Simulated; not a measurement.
# Charge state −2 of V_Al in AlN (F-43m), part 2 of 2

One charge state (−2) of a vacancy in AlN (F-43m), run in a cell of 54 host atoms with 1 Al taken out.

Plane-wave PAW DFT, r2SCAN; relaxation and single points of a defect supercell at fixed charge in a uniform background.

So far: The structure; Relaxation, r2SCAN.

## 2. Relaxation, r2SCAN (continued)

Level of this step: plane-wave PAW DFT, r2SCAN; relaxation of all atoms of a defect supercell at fixed charge in a uniform background; PAW set soft_1.

Step by step:

| step | energy less that of the first step (eV) | largest force component (eV/Å) |
| --- | --- | --- |
| 1 | 0.0000 | 2.7131 |
| 2 | -2.3296 | 1.5235 |
| 3 | -3.0774 | 0.4552 |
| 4 | -3.0796 | 0.4589 |
| 5 | -3.1328 | 0.1490 |
| 6 | -3.1388 | 0.1160 |
| 7 | -3.1452 | 0.1408 |
| 8 | -3.1263 | 0.3444 |
| 9 | -3.1517 | 0.1474 |
| 10 | -3.1551 | 0.0560 |
| 11 | -3.1558 | 0.0369 |
| 12 | -3.1561 | 0.0051 |

Relaxation step 8 was tried and not accepted.

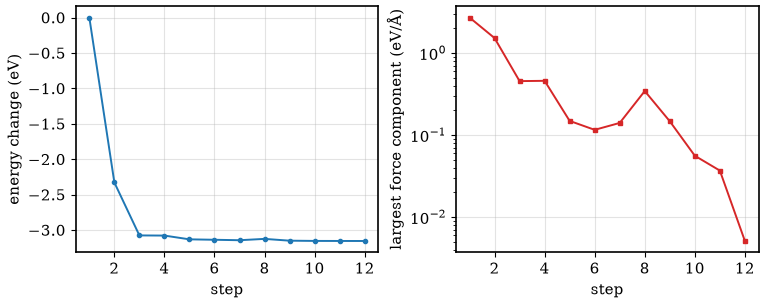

Energy and largest force along the relaxation.

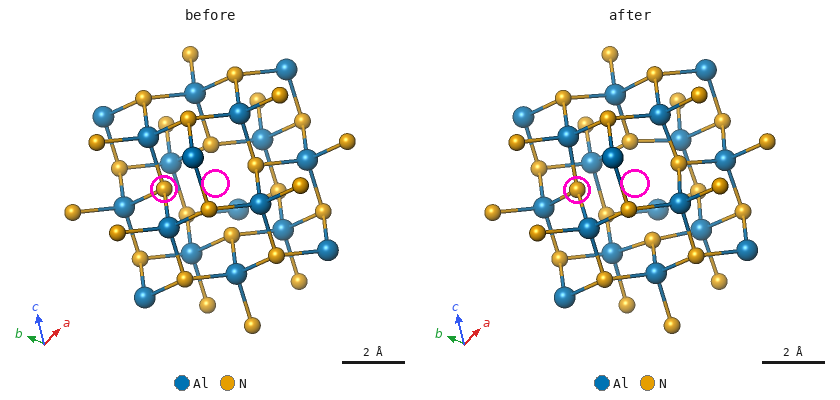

Before and after: the atoms that start within 5 Å of the centre. N18, which moves most, is ringed if it is among them. A ring with no atom in it marks the empty centre.

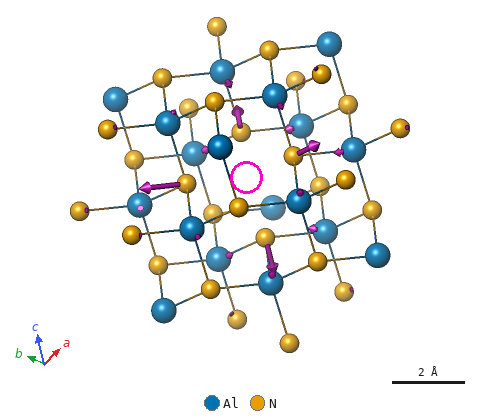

Displacements in the relaxation from the typed sites near the centre, exaggerated, the mean shift taken out; the longest in the cell stands for 0.24 Å. A ring marks the centre wherever it is empty.

The atoms that moved most (Å, from the sites as typed, ahead of the random displacement, the mean shift of all atoms taken out):

| atom | dx | dy | dz | length |
| --- | --- | --- | --- | --- |
| N18 | 0.138 | -0.140 | -0.140 | 0.242 |
| N30 | -0.096 | 0.098 | -0.107 | 0.173 |
| N34 | -0.095 | -0.107 | 0.098 | 0.173 |
| N35 | 0.104 | 0.096 | 0.096 | 0.171 |
| Al52 | 0.025 | -0.039 | -0.039 | 0.060 |
| Al46 | 0.036 | -0.036 | -0.017 | 0.054 |
| Al50 | 0.036 | -0.018 | -0.036 | 0.054 |
| Al31 | -0.035 | -0.022 | 0.031 | 0.052 |

The largest force component ends at 0.0051 eV/Å, within the tolerance of 0.02 eV/Å. The energy fell by 3.16 eV, counted from the randomly displaced start.

The atoms nearest to the centre after the run:

| atom | distance (Å) |
| --- | --- |
| N35 | 2.061 |
| N30 | 2.063 |
| N34 | 2.071 |
| N18 | 2.131 |
| Al52 | 3.035 |
| Al46 | 3.039 |
| Al50 | 3.044 |
| Al31 | 3.045 |
| Al23 | 3.050 |
| Al25 | 3.055 |
| Al29 | 3.061 |
| Al21 | 3.066 |
| Al33 | 3.066 |
| Al13 | 3.088 |
| Al5 | 3.093 |
| Al17 | 3.104 |

## 3. Levels and charges at this geometry

The relaxed structure is kept and the sampling changed to a 2×2×2 shifted mesh. This run also reports how far each state near the gap is spread, and the spin density at the nuclei.

The sampling is now a 2×2×2 shifted mesh.

The input, qm2_M1.point/input.yaml:

```yaml
crystal:
  checkpoint: "../qm2_M1.relax.run"
  host: checkpoint
total_charge: -2
basis:
  ecutwfc: 500
  xc_grid: 2
hamiltonian:
  xc: r2scan
  pseudopotentials: { kind: paw, paw: { folder: soft_1 } }
kpoints:
  mp_grid: { grid: [2, 2, 2], shift: [0.5, 0.5, 0.5] }
magnetization:
  spin_polarized: true
  initial_magnetization: 1
  spin_locking: { lock_magnetization: hard }
scf:
  occupations: { method: fermi_dirac, width: 0.01 }
  max_iter: 100
output:
  forces: true
  eigenvalues: true
  charged_corrections:
    epsilon: 4.64
    static_epsilon: 8.51
    defect_position: [0.333333, 0.666667, 0.666667]
  eigenstates: { localisation: true }
  populations: true
  efg: {}
checkpoint:
  read: "../qm2_M1.relax.run"
  write: "../qm2_M1.point.run"
  compress: false
  write_wavefunctions: false
  write_every: 100000
```

The run is started by

```sh
$ dft run input.yaml --threads 4 --pin off --max-ram 7536MiB --backend cpu --events-out ev --progress --plain --runs-dir out
```

Numbers of over 12 decimals in the logs are rounded to 6 here.

The log of the run:

```text
[...]
crystal.checkpoint: the structure is that of <dir>, a `relax` run, at its step 12: its result, under r2scan at a charge of -2 e; 53 atoms read, 0 with a starting moment; crystal.structure_sha256 for this input is
[...]
Crystal: 53 atoms, lattice volume = 563.102 Å³
Basis set: ecut = 500 eV, 14331 PW (Γ), exchange–correlation on 144×144×144 points (8 copies of the dense FFT grid, shifted against one another)
Bands: 161, of which v1, the nominal top of the filled ones, is band 108 counted from 1 (107 counted from 0)
Symmetry: 1 space group operations
[...]
k-points: 4 of 8 (time reversal used)
[...]
Stability of the state it starts from, as read at its close in the collinear treatment: not read, because the mixer in use, unlike msr1, does not test its closes by its own steps (another_mixer); its run was given moments
Starting moments: Σ|m| = 1 μB on 53 of 53 sites; this step starts from the density that it was given
[...]
SCF iter  15: F=-24502.326989 eV  HF=-24502.326989 eV  |F-HF|=9.13e-10  |Δ(HF+E_count)|=   2.57e-9  Δρ=4.33e-7 (↑3.80e-7 ↓4.33e-7)  dr2=2.51e-9  dr2_τ=2.72e-11  dr2_m=4.20e-11  M=1.000 μB ∫|m|=1.155 μB  ethr=2.62e-11  ⟨swp⟩=3.0  Hψ=2753  notcnv=0
SCF 1 converged in 15 iterations: F = -24502.326989 eV  dr2 = 2.51e-9
[...]
this state was not tested for a lower state beside it, because the mixer in use, unlike msr1, does not test its closes by its own steps (another_mixer; see scf.mixing.algorithm and scf.lower_state_search)
SCF converged after 15 iterations
Magnetization: 1.0000 μB (108.0000 up, 107.0000 down)
Absolute magnetization: 1.1573 μB (∫|ρ↑−ρ↓|, with the PAW one-centre terms)
[...]
Per-site moments (μB) at R_I (Å): [(8.461914379251299e-6, 0.778667), (-1.9487003050222647e-5, 0.781565), (7.492522263562468e-6, 0.778543), [... 50 left out ...]
Free energy (F): -24502.326989 eV
[...]
Internal energy: -24502.323923 eV  (E = F + TS)
E sigma→0 (E₀):  -24502.325456 eV
Entropy (-TS):   -0.003065 eV (-0.058 meV/atom)
Fermi energy:    8.047111 (↑ 9.246892, ↓ 8.047111) eV
[...]
--- Forces (eV/Å), atoms counted from 1 ---
  atom   1  Al     0.01839078     0.02555654     0.02566784
  atom   2  N     -0.06124918    -0.02871052    -0.02841691
  [... 15 atoms left out ...]
  atom  18  N     -0.06836799     0.04552755     0.04609698
  [... 4 atoms left out ...]
  atom  23  Al     0.16111101    -0.18756237     0.10638878
  [... 1 atom left out ...]
  atom  25  Al     0.12427500    -0.00120653     0.00307583
  [... 4 atoms left out ...]
  atom  30  N      0.03193842    -0.09048372     0.07860290
  atom  31  Al     0.16052173     0.10624427    -0.18788384
  [... 2 atoms left out ...]
  atom  34  N      0.03266096     0.07944326    -0.08789842
  atom  35  N     -0.12876968    -0.10866288    -0.10930600
  [... 10 atoms left out ...]
  atom  46  Al    -0.07856031     0.10915128    -0.01413110
  [... 3 atoms left out ...]
  atom  50  Al    -0.08028492    -0.01159062     0.11029693
  [... 1 atom left out ...]
  atom  52  Al    -0.15426349     0.15866239     0.15871373
  [... 1 atom left out ...]
  max |Σ_I F_I| component: 1.65e-2 eV/Å
--- PAW observables at the nuclei: V_zz in 10²¹ V/m², potentials from the cell's mean, atoms counted from 1 ---
  [... 34 lines on atoms farther from the defect left out ...]
  atom  18  N  V_zz =    +5.934055   η = 0.0040   by run symmetry: allowed
            electrostatic potential = -516.180421 V   contact ρ = 1413.088107 e/Å³   contact ρ_s (e/Å³): all electrons +0.629438, valence +1.236247
  [... 8 lines on atoms farther from the defect left out ...]
  atom  23  Al V_zz =    -2.599916   η = 0.2091   by run symmetry: allowed
[...]
atom  25  Al V_zz =    -2.351622   η = 0.2950   by run symmetry: allowed
[...]
atom  30  N  V_zz =    -0.869999   η = 0.5334   by run symmetry: allowed
[...]
atom  31  Al V_zz =    -2.600348   η = 0.2092   by run symmetry: allowed
[...]
atom  34  N  V_zz =    -0.877306   η = 0.5246   by run symmetry: allowed
[...]
atom  35  N  V_zz =    -1.233504   η = 0.2013   by run symmetry: allowed
[...]
atom  46  Al V_zz =    -2.551751   η = 0.1165   by run symmetry: allowed
[...]
atom  50  Al V_zz =    -2.555002   η = 0.1151   by run symmetry: allowed
[...]
atom  52  Al V_zz =    -2.758365   η = 0.0632   by run symmetry: allowed
[...]
--- Charged-cell corrections in eV (Makov–Payne, q = -2.000 e, ε = 4.640 of the electrons, 8.510 with the ions) ---
[...]
E_corr1          = +2.170906  (monopole, q²α_M/2εL)
  F Makov-Payne    = n/a  (the rows are of the electrons' constant alone; dft place-levels tells what screens the charge)
[...]
--- Band table (eV; the first three rows and the last of 8) ---
[...]
[... further k-points left out ...]
--- Löwdin populations: 53 sites ---
  site symbol       q [e]    m [muB]
     0     Al      1.9061     0.0002
     1      N      6.0598    -0.0000
  [... 15 atoms left out ...]
    17      N      5.8626     0.6072
  [... 4 atoms left out ...]
    22     Al      1.9114    -0.0032
  [... 1 atom left out ...]
    24     Al      1.9119    -0.0047
  [... 4 atoms left out ...]
    29      N      6.0607     0.1297
    30     Al      1.9114    -0.0032
  [... 2 atoms left out ...]
    33      N      6.0610     0.1287
    34      N      6.0800     0.0849
  [... 10 atoms left out ...]
    45     Al      1.9156    -0.0055
  [... 3 atoms left out ...]
    49     Al      1.9156    -0.0055
  [... 1 atom left out ...]
    51     Al      1.9139    -0.0031
  [... 1 atom left out ...]
  spilling = 0.008460 (of n_electrons = 215.000000)
```

The job ended after 1.9 min (4 threads of Arm Neoverse V2, shared host; peak memory 2.9 GiB; 7.5 min of CPU time).

Under r2SCAN at a 2×2×2 shifted mesh the largest force component on this structure is 0.27 eV/Å, so it isn't at rest in these settings.

From eigenstates.tsv, first k-point; energies on the run's zero. The participation number counts the atoms that a state is spread over, of 53; bands count from 0.

| spin | band | energy (eV) | occupation | participation | largest share on | share |
| --- | --- | --- | --- | --- | --- | --- |
| down | 101 | 6.170 | 1.00 | 14.7 | N34 | 0.15 |
| down | 102 | 6.237 | 1.00 | 17.0 | N35 | 0.18 |
| down | 103 | 6.258 | 1.00 | 14.6 | N35 | 0.19 |
| down | 104 | 6.283 | 1.00 | 9.1 | N35 | 0.17 |
| down | 105 | 7.753 | 1.00 | 3.2 | N35 | 0.53 |
| down | 106 | 8.038 | 0.72 | 3.7 | N30 | 0.36 |
| down | 107 | 8.299 | 0.00 | 3.0 | N18 | 0.56 |
| down | 108 | 11.447 | 0.00 | 46.1 | Al36 | 0.04 |
| down | 109 | 11.547 | 0.00 | 46.9 | Al1 | 0.03 |
| down | 110 | 11.568 | 0.00 | 47.2 | Al27 | 0.03 |
| down | 111 | 11.725 | 0.00 | 49.6 | N39 | 0.03 |
| up | 102 | 6.118 | 1.00 | 17.6 | N34 | 0.13 |
| up | 103 | 6.200 | 1.00 | 18.6 | N35 | 0.16 |
| up | 104 | 6.229 | 1.00 | 14.5 | N35 | 0.19 |
| up | 105 | 6.982 | 1.00 | 7.3 | N18 | 0.26 |
| up | 106 | 7.529 | 1.00 | 3.8 | N35 | 0.47 |
| up | 107 | 7.704 | 1.00 | 3.8 | N34 | 0.36 |
| up | 108 | 11.441 | 0.00 | 46.1 | Al36 | 0.04 |
| up | 109 | 11.546 | 0.00 | 46.8 | Al1 | 0.03 |
| up | 110 | 11.561 | 0.00 | 47.1 | Al44 | 0.03 |
| up | 111 | 11.704 | 0.00 | 49.8 | N39 | 0.03 |
| up | 112 | 12.291 | 0.00 | 43.7 | Al19 | 0.04 |

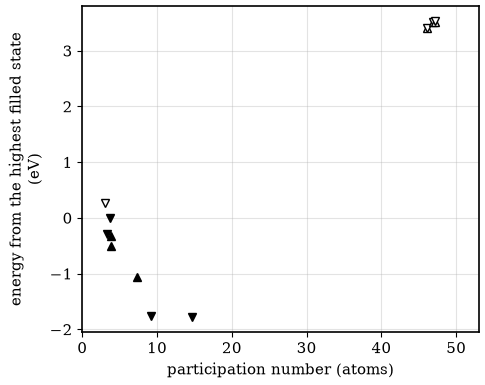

States next to the filling edge at the first k-point: energy against spread. Filled marks are occupied, open marks empty; triangles up and down are the spins.

Valence electrons by atom (Löwdin), nearest atoms first, with the excess over far atoms of the same element, which can also hold differences between inequivalent host sites (the log counts sites from 0):

| atom | distance from the centre (Å) | electrons | excess |
| --- | --- | --- | --- |
| N35 | 2.06 | 6.080 | 0.018 |
| N30 | 2.06 | 6.061 | -0.001 |
| N34 | 2.07 | 6.061 | -0.001 |
| N18 | 2.13 | 5.863 | -0.199 |
| Al52 | 3.04 | 1.914 | 0.005 |
| Al46 | 3.04 | 1.916 | 0.007 |
| Al50 | 3.04 | 1.916 | 0.007 |
| Al31 | 3.04 | 1.911 | 0.003 |

The largest moments in the atoms' spheres: N18 0.41, N30 0.09, N34 0.09, N35 0.06, N41 0.04, N49 0.04 μB.

Isotropic hyperfine couplings from the contact spin densities (Fermi contact term with core polarisation, no dipolar part), the largest:

| atom | isotope | distance from the centre (Å) | contact spin density (e/Å³) | A (MHz) |
| --- | --- | --- | --- | --- |
| N18 | 14N | 2.13 | 0.629 | 30.1 |
| Al5 | 27Al | 3.09 | -0.149 | -25.7 |
| Al13 | 27Al | 3.09 | -0.149 | -25.7 |
| Al17 | 27Al | 3.10 | -0.138 | -23.8 |
| Al46 | 27Al | 3.04 | -0.0385 | -6.7 |
| Al50 | 27Al | 3.04 | -0.0383 | -6.6 |
| N30 | 14N | 2.06 | 0.133 | 6.3 |
| N34 | 14N | 2.07 | 0.132 | 6.3 |
| Al25 | 27Al | 3.06 | -0.0321 | -5.5 |
| Al21 | 27Al | 3.07 | -0.0318 | -5.5 |

From the caveats of place-levels on the r2SCAN run of this state at a 2×2×2 shifted mesh, each cut to its opening words:

- charge −2 (1 μB): it parts from the run at its places by a charge that spreads by about 1.4 Å along one vector (1.3 Å or more is wide), by its potential at epsilon 4.64, taken [...]
- charge −2 (1 μB): its alignment with the host at atomic sites is doubtful: the mean over the far sites moves by +0.2900 eV from their farther parts to their nearer, more than [...]
- charge −2 (1 μB): the host's ions (past the first shell or, of a walk that freed a part, those that it held) aren't shown at rest: they stand up to 0.062 Å off their sites, 0.59 [...]
- charge −2 (1 μB): flagged: stability check not made

## 4. Summary of results

- charge: −2
- total moment: 1.00 μB, locked in the input
- energy gained in the first finished relaxation of this state as set up: 3.16 eV, from the randomly displaced start
- largest displacement from the ideal sites: 0.24 Å
- atoms nearest to the centre: N 2.06, N 2.06, N 2.07, N 2.13, Al 3.04, Al 3.04, Al 3.04, Al 3.04, Al 3.05, Al 3.06, Al 3.06, Al 3.07, Al 3.07, Al 3.09 Å
- correction by place-levels, image charge and alignment (r2SCAN): 1.81 eV
- states at the filling edge: filled in part
- largest moment in an atom's sphere: 0.41 μB on N18

What this shows: At charge −2 the cell relaxes by 3.16 eV from its start (a figure that depends in part on that start) in its first finished relaxation; after the last one (r2SCAN) atoms stand up to 0.24 Å from the ideal sites. place-levels (r2SCAN) holds charge −2 at 1 μB, and puts (−1/−2) at 2.43 eV and (−2/−3) at 3.01 eV above the valence top, with a gap of 3.92 eV. The energy fell by 3.156 eV from the randomly displaced start; against the sites as typed, N18 ends farthest off, by 0.24 Å, once the mean shift is taken out. Against a neutral run at the same places, place-levels reads the difference in charge as wide (1.43 Å where it is widest against the cell, wide from 1.31 Å); the carrier so read can be that of either run. Under r2SCAN at a 2×2×2 shifted mesh, some levels at the filling edge are filled in part, under a smearing of 0.01 eV. What this leaves open: r2SCAN makes the gap too small and tends to spread out bound carriers; force components of up to 0.27 eV/Å remain in a run at the final settings.

[Logs are printed without paths, hosts, clocks, repeated set-up lines and the standing remarks that a program may print on its own settings, such as how far it seeks lower states.]

[Hosts, paths, dates, database ids (printed as entryN), source tags and the programs' standing remarks are cut or masked in the printed files.]

[A defect's name tells the site on which it was built; relaxed atoms can leave that site.]

[For some hosts the program warned that the k-mesh of the response run may be too coarse for force constants and the static dielectric constant; such warnings are not shown here.]
